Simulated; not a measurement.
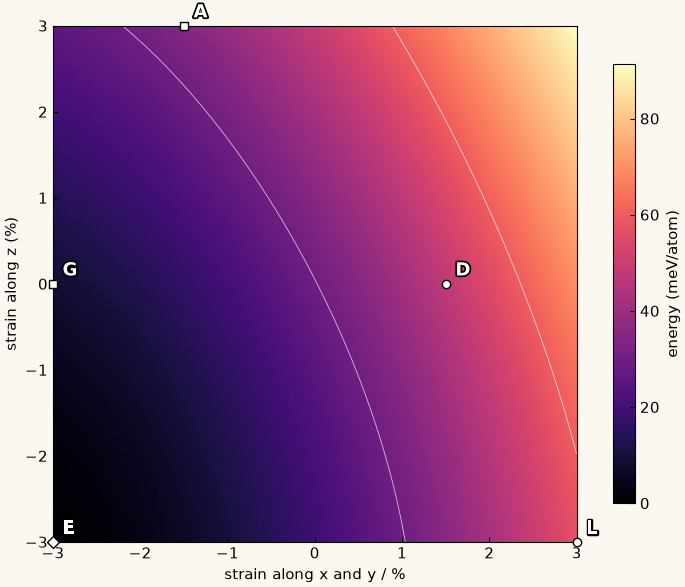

RbSrCl₃ (Pm-3m, No. 221; 5 atoms in the cell). The cell is strained homogeneously, by one strain along x and y and another along z, with fractional coordinates fixed (x, y and z along the cube axes). Coordinates scanned: (1) strain along x and y; (2) strain along z. Grid: 5 × 5 points. Energies are in meV/atom, from the lowest grid point. The reference cell is the one listed in the database, not relaxed at this level. These are results of DFT LDA, scalar-relativistic, plane waves, PAW, not measurements. Settings: cutoff 420 eV, k-mesh 4×4×4, gaussian smearing 0.05 eV, no spin polarisation.

The picture shows a smooth colour map with a few white contour lines, lettered points. Between grid points the surface is interpolated.

> Is G the lowest point of the computed grid?

No. G lies 9 meV/atom above the lowest grid point, which is at strain along x and y = −3.0 %, strain along z = −3.0 %.

> Rank the lettered points by energy, lowest first.

E (0 meV/atom), G (9 meV/atom), A (35 meV/atom), D (48 meV/atom), L (57 meV/atom).
